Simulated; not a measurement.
## C2H7FSn: geometry relaxation (part 1 of 2)

- system: C2H7FSn
- method: RKS PBE0-D4/def2-TZVP

The geometry is a transition state displaced along its imaginary mode. The reaction was set up to form F2–H3 and to break Sn1–F2 and Sn1–H3 (atoms counted from 1 in the order of the input); sticks are drawn by distance alone. Figures and captions count atoms from 1; the log counts them from 0 in places.

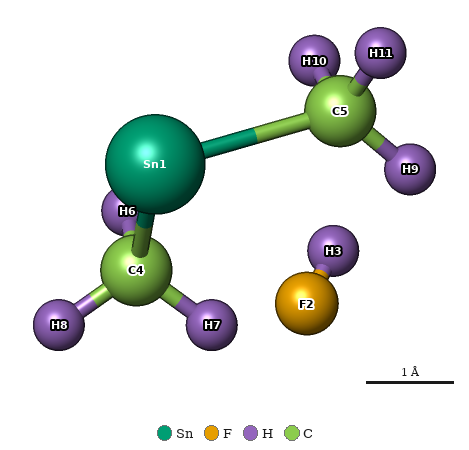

*The input geometry (ball-and-stick view, seen at a tilt; atoms are numbered from 1 in the order of the input). Sticks mark near contacts.*

### Input file
```yaml
crystal:
  periodic: [false, false, false]
  atoms:
    - {symbol: Sn, position_ang: [1.245830, -0.171031, -0.824846]}
    - {symbol: F, position_ang: [-0.495631, -1.943967, -0.628807]}
    - {symbol: H, position_ang: [-0.812228, -1.211742, -0.720834]}
    - {symbol: C, position_ang: [1.170055, 0.017354, 1.358720]}
    - {symbol: C, position_ang: [-0.899845, 0.581916, -1.077837]}
    - {symbol: H, position_ang: [1.214422, 1.084129, 1.587654]}
    - {symbol: H, position_ang: [0.246752, -0.385525, 1.781736]}
    - {symbol: H, position_ang: [2.023264, -0.472215, 1.843606]}
    - {symbol: H, position_ang: [-1.785761, 0.274368, -0.470157]}
    - {symbol: H, position_ang: [-0.673955, 1.592543, -0.730544]}
    - {symbol: H, position_ang: [-1.232804, 0.634070, -2.118693]}
basis:
  gaussian: {orbitals: def2-TZVP}
hamiltonian: {xc: pbe0, dispersion: d4}
relax: {f_tol: 0.005, max_steps: 200}
```

Hardware: 8 threads of Intel Xeon, 31 GiB of memory available, shared host.

Run as:
```bash
dft run in.yaml --threads 8 --pin off --events-out ev --progress --plain --max-ram 19148MiB
```

### Log
```
Functional definition: PBE0
  name "PBE0"
  cite "Adamo & Barone, J. Chem. Phys. 110, 6158 (1999) doi:10.1063/1.478522"
  cite "Perdew, Burke & Ernzerhof, Phys. Rev. Lett. 77, 3865 (1996) doi:10.1103/PhysRevLett.77.3865"
  parent pbe
  parameter a = 0.25
  parameter kappa = 0.804
  parameter beta = 0.06672455060314922
  exchange = (1 - a)*pbe_x(kappa = kappa, mu = beta*pi^2/3) + a*exact_x
  correlation = pbe_c(beta = beta)
1285 factors; their error is unknown
mean field evaluation 1: about -10718.5626 eV, gradient 7.8e1 eV
mean field evaluation 2: about -10703.6880 eV, gradient 1.0e2 eV
mean field evaluation 4: about -10732.1131 eV, gradient 4.2e0 eV
mean field evaluation 8: about -10732.2174 eV, gradient 4.2e-1 eV
mean field evaluation 16: about -10732.2176 eV, gradient 4.4e-5 eV
mean field -10732.21759226 eV, -394.4017219572 hartree, gradient 4.4e-5 eV, S^2 0.000000; 0 other end points of the search recorded, 0 dependent functions left out
the calculation of the forces begins
reference -10732.21762379 eV, -394.4017231158 hartree; 25, 25 occupied and 160, 160 virtual orbitals, 1285 factors
relax step   1: F+E_penalty+E_count = -10732.39856760 eV  Δ(F+E_penalty+E_count) = +0.000e0 eV  max|allowed force component| = 1.195e1 eV/Å  Δτ_max = 0.0000 Å  (29 SCF iters, accepted)
these checks for a lower state are left out or cut short: starts, cluster_reference, orbital_swaps, neighbouring_geometries, increment
1285 factors; their error is unknown
mean field -10733.09034105 eV, -394.4337948838 hartree, gradient 1.9e-5 eV, S^2 0.000000; 0 other end points of the search recorded, 0 dependent functions left out
[... from here on the field's lines of each further geometry are left out, up to the last ...]
relax step   2: F+E_penalty+E_count = -10733.27346045 eV  Δ(F+E_penalty+E_count) = -8.749e-1 eV  max|allowed force component| = 5.127e-1 eV/Å  Δτ_max = 0.1949 Å  (32 SCF iters, accepted)
relax step   3: F+E_penalty+E_count = -10733.21925078 eV  Δ(F+E_penalty+E_count) = +5.421e-2 eV  max|allowed force component| = 1.552e0 eV/Å  Δτ_max = 0.1932 Å  (31 SCF iters, rejected (line search))
relax step   4: F+E_penalty+E_count = -10733.29395675 eV  Δ(F+E_penalty+E_count) = -2.050e-2 eV  max|allowed force component| = 1.426e-1 eV/Å  Δτ_max = 0.0966 Å  (31 SCF iters, accepted)
relax step   5: F+E_penalty+E_count = -10733.29452674 eV  Δ(F+E_penalty+E_count) = -5.700e-4 eV  max|allowed force component| = 5.313e-1 eV/Å  Δτ_max = 0.0975 Å  (31 SCF iters, accepted)
relax step   6: F+E_penalty+E_count = -10733.30132933 eV  Δ(F+E_penalty+E_count) = -6.803e-3 eV  max|allowed force component| = 2.343e-1 eV/Å  Δτ_max = 0.0420 Å  (31 SCF iters, accepted)
relax step   7: F+E_penalty+E_count = -10733.29151171 eV  Δ(F+E_penalty+E_count) = +9.818e-3 eV  max|allowed force component| = 4.755e-1 eV/Å  Δτ_max = 0.0929 Å  (30 SCF iters, rejected (line search))
relax step   8: F+E_penalty+E_count = -10733.30417201 eV  Δ(F+E_penalty+E_count) = -2.843e-3 eV  max|allowed force component| = 4.817e-2 eV/Å  Δτ_max = 0.0452 Å  (31 SCF iters, accepted)
relax step   9: F+E_penalty+E_count = -10733.30549880 eV  Δ(F+E_penalty+E_count) = -1.327e-3 eV  max|allowed force component| = 3.038e-2 eV/Å  Δτ_max = 0.0377 Å  (31 SCF iters, accepted)
relax step  10: F+E_penalty+E_count = -10733.30646782 eV  Δ(F+E_penalty+E_count) = -9.690e-4 eV  max|allowed force component| = 9.846e-2 eV/Å  Δτ_max = 0.0855 Å  (31 SCF iters, accepted)
relax step  11: F+E_penalty+E_count = -10733.30746073 eV  Δ(F+E_penalty+E_count) = -9.929e-4 eV  max|allowed force component| = 3.010e-2 eV/Å  Δτ_max = 0.0297 Å  (31 SCF iters, accepted)
relax step  12: F+E_penalty+E_count = -10733.30774106 eV  Δ(F+E_penalty+E_count) = -2.803e-4 eV  max|allowed force component| = 2.393e-2 eV/Å  Δτ_max = 0.0335 Å  (30 SCF iters, accepted)
relax step  13: F+E_penalty+E_count = -10733.30763751 eV  Δ(F+E_penalty+E_count) = +1.036e-4 eV  max|allowed force component| = 8.213e-2 eV/Å  Δτ_max = 0.0533 Å  (30 SCF iters, rejected (line search))
relax step  14: F+E_penalty+E_count = -10733.30796718 eV  Δ(F+E_penalty+E_count) = -2.261e-4 eV  max|allowed force component| = 1.674e-2 eV/Å  Δτ_max = 0.0261 Å  (30 SCF iters, accepted)
relax step  15: F+E_penalty+E_count = -10733.30805441 eV  Δ(F+E_penalty+E_count) = -8.723e-5 eV  max|allowed force component| = 3.722e-2 eV/Å  Δτ_max = 0.0516 Å  (31 SCF iters, accepted)
relax step  16: F+E_penalty+E_count = -10733.30811283 eV  Δ(F+E_penalty+E_count) = -5.842e-5 eV  max|allowed force component| = 2.670e-2 eV/Å  Δτ_max = 0.0081 Å  (32 SCF iters, accepted)
relax step  17: F+E_penalty+E_count = -10733.30817329 eV  Δ(F+E_penalty+E_count) = -6.046e-5 eV  max|allowed force component| = 1.001e-2 eV/Å  Δτ_max = 0.0032 Å  (31 SCF iters, accepted)
relax step  18: F+E_penalty+E_count = -10733.30820396 eV  Δ(F+E_penalty+E_count) = -3.067e-5 eV  max|allowed force component| = 8.312e-3 eV/Å  Δτ_max = 0.0122 Å  (30 SCF iters, accepted)
relax step  19: F+E_penalty+E_count = -10733.30823039 eV  Δ(F+E_penalty+E_count) = -2.643e-5 eV  max|allowed force component| = 6.263e-3 eV/Å  Δτ_max = 0.0184 Å  (30 SCF iters, accepted)
the calculation of the forces begins
reference -10733.12488341 eV, -394.4350642918 hartree; 25, 25 occupied and 160, 160 virtual orbitals, 1285 factors
relax step  20: F+E_penalty+E_count = -10733.30823754 eV  Δ(F+E_penalty+E_count) = -7.147e-6 eV  max|allowed force component| = 4.060e-3 eV/Å  Δτ_max = 0.0088 Å  (31 SCF iters, accepted)
1285 factors; their error is unknown
mean field evaluation 160: about -10732.7868 eV, gradient 1.1e1 eV
```

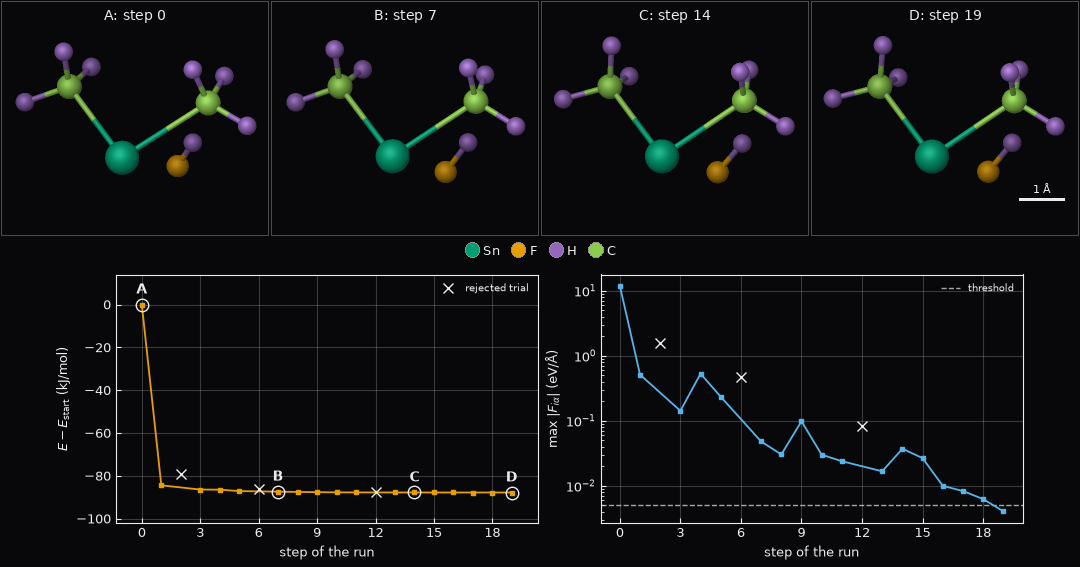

*Frames of the relaxation (ball-and-stick view, seen at a tilt) above the curves, on which the letters mark them (the first geometry is step 0 here and step 1 in the log).*

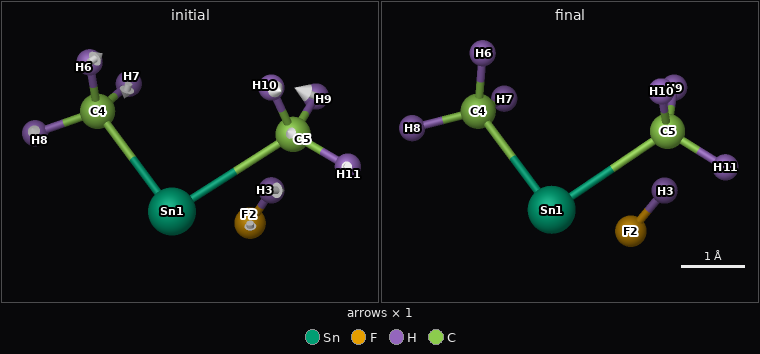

*Before (left) and after (right) the relaxation, at one scale (ball-and-stick view, seen at a tilt). The white arrows give the displacements, at true length.*

After 19 geometry steps the energy has fallen by 87.8 kJ/mol. The largest force component goes from 12 to 0.0041 eV/Å. The line search rejected the trial steps at points 2, 6, 12 (counted from 0) and went back. H9 moves most after the best rigid fit: 0.41 Å. By element the largest moves are H 0.41 Å, F 0.18 Å, C 0.17 Å, Sn 0.05 Å. Distances before and after: F2–H3 0.803 → 0.933 Å, Sn1–C5 2.288 → 2.228 Å, C5–H9 1.117 → 1.098 Å, C4–H8 1.097 → 1.091 Å. Among the angles that change: Sn1–C5–H9 126.4° → 115.4°, Sn1–C5–H10 94.3° → 104.8°, H9–C5–H11 106.8° → 110.0°. (Atoms are counted from 1 in the order of the input.)

```
mean field -10733.12485203 eV, -394.4350631387 hartree, gradient 2.6e-5 eV, S^2 0.000000; 1 other end points of the search recorded, 0 dependent functions left out
the calculation of the forces begins
reference -10733.12488341 eV, -394.4350642918 hartree; 25, 25 occupied and 160, 160 virtual orbitals, 1285 factors
Total energy: -10733.30826891 eV, -394.4418035849 hartree
Atom 0 at     1.251721    -0.121131    -0.825764 Å, force     0.000017    -0.001793     0.000208 eV/Å
Atom 1 at    -0.496448    -2.119318    -0.662642 Å, force     0.001473    -0.000377    -0.000181 eV/Å
Atom 2 at    -1.067739    -1.384547    -0.734398 Å, force    -0.000770     0.001172     0.000118 eV/Å
Atom 3 at     1.158203     0.004679     1.359682 Å, force    -0.000053     0.002515     0.001738 eV/Å
Atom 4 at    -0.797949     0.720424    -1.060952 Å, force     0.000763     0.004026     0.001059 eV/Å
Atom 5 at     0.914410     1.031218     1.652221 Å, force     0.000847    -0.004060    -0.000583 eV/Å
Atom 6 at     0.361111    -0.645391     1.731602 Å, force     0.002187     0.001343    -0.000490 eV/Å
Atom 7 at     2.097456    -0.283155     1.833409 Å, force    -0.002809     0.000681    -0.000529 eV/Å
Atom 8 at    -1.502688     0.478807    -0.253865 Å, force     0.000155    -0.000212    -0.001844 eV/Å
Atom 9 at    -0.663210     1.807124    -1.007442 Å, force    -0.000794    -0.003677    -0.000263 eV/Å
Atom 10 at    -1.254768     0.511191    -2.031852 Å, force    -0.001017     0.000382     0.000767 eV/Å
Dipole moment:    -0.202936     0.203989     0.004844 e Å
```

### Trajectory as extended XYZ (Å, eV, eV/Å), 20 frames, from step=1 to step=20
```
11
Properties=species:S:1:pos:R:3:forces:R:3 step=1 energy=-10732.39857
Sn    1.2458   -0.1710   -0.8248   -0.1055   0.2341  -0.0096
F    -0.4956   -1.9440   -0.6288    4.9357 -11.9468   1.5003
H    -0.8122   -1.2117   -0.7208   -5.3017  10.9874  -1.3802
C     1.1701    0.0174    1.3587    0.1100  -0.2229   0.0255
C    -0.8998    0.5819   -1.0778   -0.1166   0.2957   0.1309
H     1.2144    1.0841    1.5877    0.0042   0.1191   0.0749
H     0.2468   -0.3855    1.7817    0.0002   0.0311  -0.0523
H     2.0233   -0.4722    1.8436   -0.1078   0.1038  -0.1067
H    -1.7858    0.2744   -0.4702    0.6291   0.0386  -0.1497
H    -0.6740    1.5925   -0.7305   -0.2098   0.2981  -0.0808
H    -1.2328    0.6341   -2.1187    0.1620   0.0618   0.0477
11
Properties=species:S:1:pos:R:3:forces:R:3 step=2 energy=-10733.27346
Sn    1.2290   -0.1481   -0.8272    0.1469   0.1171  -0.0039
F    -0.4924   -2.1227   -0.6006    0.3154  -0.3858   0.0245
H    -0.9214   -1.3045   -0.7185   -0.4532   0.3852  -0.0253
C     1.1685    0.0277    1.3528    0.0802  -0.0749   0.0346
C    -0.8416    0.6793   -1.0748   -0.3761   0.0847   0.1444
H     1.2160    1.0896    1.6159   -0.0229   0.0179   0.0020
H     0.2430   -0.3838    1.7615   -0.0079   0.0152   0.0065
H     2.0204   -0.4747    1.8187   -0.0607   0.0330  -0.0292
H    -1.6515    0.2415   -0.4453    0.2934   0.2778  -0.1595
H    -0.7894    1.7454   -0.7666    0.0263  -0.5127  -0.0899
H    -1.1806    0.6501   -2.1160    0.0584   0.0424   0.0958
11
Properties=species:S:1:pos:R:3:forces:R:3 step=3 energy=-10733.21925 accepted=F
Sn    1.2735   -0.1122   -0.8256   -0.3333  -0.1069  -0.0318
F    -0.4604   -2.1032   -0.6961   -1.3188   1.3089   0.0785
H    -1.1039   -1.3607   -0.6891    1.5519  -1.3971  -0.0738
C     1.1768    0.0449    1.3567    0.0139  -0.0302   0.0499
C    -0.8249    0.6441   -1.0716   -0.0624   0.4183   0.1307
H     1.1691    1.1076    1.6292   -0.0083  -0.0425  -0.0213
H     0.2604   -0.4084    1.7439    0.0278   0.0167   0.0022
H     2.0395   -0.4226    1.8371   -0.0421   0.0254  -0.0186
H    -1.6384    0.2719   -0.4115    0.2682   0.1010  -0.0830
H    -0.7007    1.7033   -0.7696   -0.1863  -0.2942  -0.1163
H    -1.1908    0.6353   -2.1033    0.0895   0.0005   0.0834
11
Properties=species:S:1:pos:R:3:forces:R:3 step=4 energy=-10733.29396
Sn    1.2513   -0.1022   -0.8494   -0.1194  -0.0094   0.0684
F    -0.4211   -2.0825   -0.5492   -0.1093   0.0783  -0.1025
H    -0.9704   -1.3259   -0.6703    0.1194  -0.1426   0.0605
C     1.1526    0.0111    1.3353    0.0554   0.0403   0.0271
C    -0.8386    0.6794   -1.0860   -0.0664   0.0375   0.0274
H     1.1912    1.0693    1.6177    0.0121   0.0033   0.0211
H     0.2252   -0.4064    1.7342    0.0054  -0.0060  -0.0531
H     2.0007   -0.4946    1.8006   -0.0093   0.0178   0.0041
H    -1.6279    0.2662   -0.4306    0.0989   0.0825  -0.0484
H    -0.7690    1.7345   -0.7832   -0.0043  -0.1204  -0.0479
H    -1.1939    0.6511   -2.1191    0.0175   0.0188   0.0434
11
Properties=species:S:1:pos:R:3:forces:R:3 step=5 energy=-10733.29453
Sn    1.2415   -0.1086   -0.8379   -0.0040   0.0060  -0.0717
F    -0.4276   -2.1167   -0.6403   -0.3576   0.5313   0.0544
H    -0.9701   -1.3342   -0.6275    0.3573  -0.5232  -0.0782
C     1.1584    0.0216    1.3451   -0.0113  -0.0104   0.0277
C    -0.8416    0.6768   -1.0849   -0.0407   0.0108   0.0774
H     1.1927    1.0793    1.6299   -0.0067  -0.0038  -0.0064
H     0.2288   -0.4001    1.7335   -0.0015   0.0021   0.0210
H     2.0042   -0.4834    1.8147   -0.0072   0.0062  -0.0096
H    -1.6315    0.2941   -0.4154    0.0477   0.0328  -0.0227
H    -0.7492    1.7338   -0.8033   -0.0101  -0.0354  -0.0201
H    -1.2056    0.6374   -2.1138    0.0341  -0.0164   0.0282
```

Cost: the PBE0-D4/def2-TZVP run behind this (11 atoms in its input) needed 20 s on 8 threads of Intel Xeon 6975P-C. The machine was shared with other jobs. The program was a development build.
